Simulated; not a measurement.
**Run report: Si3O5 (charge −1), single-point calculation**

System: Si3O5, charge −1, multiplicity 2.
Method: UKS PBE0-D4/def2-TZVPD.

The geometry comes from this level: PBE-D4/def2-SVPD.

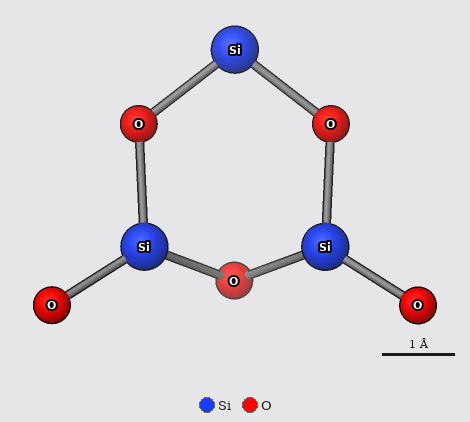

*The structure as given in the input (ball-and-stick view, seen on its broad side).*

**Input**
```yaml
crystal:
  periodic: [false, false, false]
  atoms:
    - {symbol: Si, position_ang: [-0.624026, -1.162026, -0.366611]}
    - {symbol: Si, position_ang: [-1.413764, 1.454364, 0.975268]}
    - {symbol: Si, position_ang: [1.304391, 0.405476, 0.091226]}
    - {symbol: O, position_ang: [2.859347, 0.549406, 0.190556]}
    - {symbol: O, position_ang: [0.417582, -0.138931, -1.282472]}
    - {symbol: O, position_ang: [-1.043978, -2.623197, -0.736937]}
    - {symbol: O, position_ang: [0.274478, 1.589548, 0.808331]}
    - {symbol: O, position_ang: [-1.774033, -0.074641, 0.320650]}
basis:
  gaussian: {orbitals: def2-TZVPD, initial_orbitals: start.molden}
total_charge: -1
magnetization: {spin_polarized: true, initial_magnetization: 1}
hamiltonian: {xc: pbe0, dispersion: d4}
scf: {omitted_lower_state_checks: [starts]}
output: {orbitals: {seedname: orbitals}}
```

Machine: 4 threads of Arm Neoverse V2, 23 GiB of memory available, shared host.

Launched with:
```bash
dft run in.yaml --threads 4 --pin off --events-out ev --progress --plain --max-ram 4787MiB
```

**Output**
```
Functional definition: PBE0
  name "PBE0"
  cite "Adamo & Barone, J. Chem. Phys. 110, 6158 (1999) doi:10.1063/1.478522"
  cite "Perdew, Burke & Ernzerhof, Phys. Rev. Lett. 77, 3865 (1996) doi:10.1103/PhysRevLett.77.3865"
  parent pbe
  parameter a = 0.25
  parameter kappa = 0.804
  parameter beta = 0.06672455060314922
  exchange = (1 - a)*pbe_x(kappa = kappa, mu = beta*pi^2/3) + a*exact_x
  correlation = pbe_c(beta = beta)
these checks for a lower state are left out or cut short: starts
1808 factors; their error is unknown
mean field evaluation 1: about -33854.1717 eV, gradient 1.6e2 eV
mean field evaluation 2: about -33861.1172 eV, gradient 6.9e0 eV
mean field evaluation 4: about -33861.3963 eV, gradient 2.8e-1 eV
mean field evaluation 8: about -33861.3978 eV, gradient 3.0e-5 eV
mean field -33861.39779473 eV, -1244.3834168765 hartree, gradient 3.0e-5 eV, S^2 0.753460; 0 other end points of the search recorded, 0 dependent functions left out
reference -33861.39783991 eV, -1244.3834185368 hartree; 42, 41 occupied and 287, 288 virtual orbitals, 1808 factors
Total energy: -33861.73280960 eV, -1244.3957284460 hartree
Checks for a lower state left out: starts
```

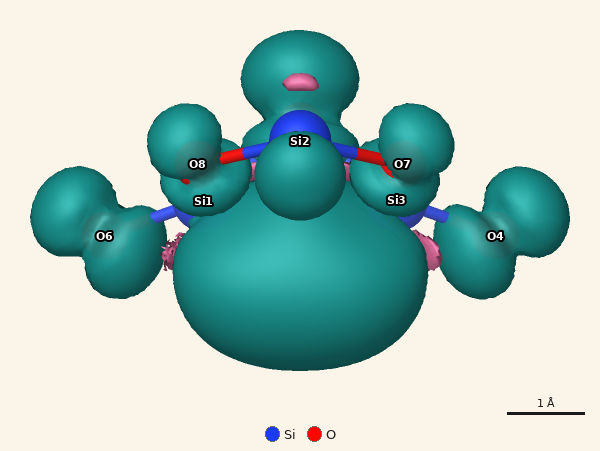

*Isosurfaces of the spin density (α minus β) at +0.008 (teal) and −0.008 e/Å³ (pink), seen from the side.*

The unpaired spin (1 electron) lies mostly on Si1 (about 0.3), Si3 (about 0.3) and O5 (about 0.2), in electrons by Hirshfeld's partition.

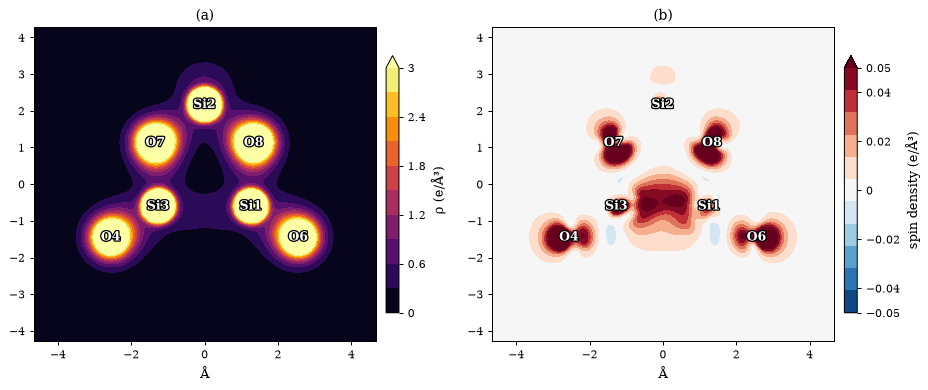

*(a) electron density; (b) spin density (α minus β) on the plane of atoms O7, Si2 and O8.*

The section cuts through Si and O sites. Si–O (1.56 Å): ρ is about 1.4 e/Å³ halfway. The unpaired spin (1 electron) lies mostly on Si1 (about 0.3), Si3 (about 0.3) and O5 (about 0.2), in electrons by Hirshfeld's partition.

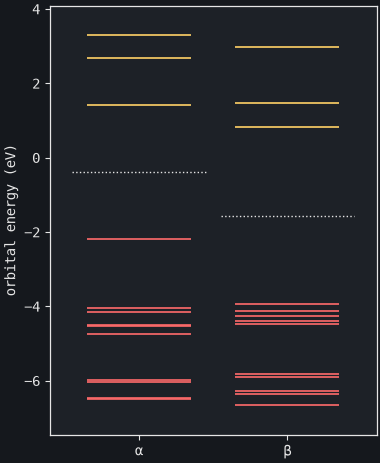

*Orbital energies near the frontier for α and β spins; the dotted line parts filled from empty levels, and levels within 0.02 eV of each other stand side by side.*

α: highest filled −2.20 eV, lowest empty 1.41 eV, 3.61 eV apart; β: highest filled −3.95 eV, lowest empty 0.84 eV, 4.79 eV apart.

**Results in brief**

| quantity | value |
| --- | --- |
| outcome | converged |
| total energy | −33861.7328 eV |
| mean-field energy | −33861.3978 eV |
| dispersion energy | −0.3350 eV |
| ⟨S²⟩ | 0.753 |
| SCF solution under orbital rotations | stable |
| HOMO (either spin) | −2.20 eV |
| LUMO (either spin) | 0.84 eV |
| wall time | 30 s (CPU time 1.9 min) |
| peak memory | 1.5 GiB |
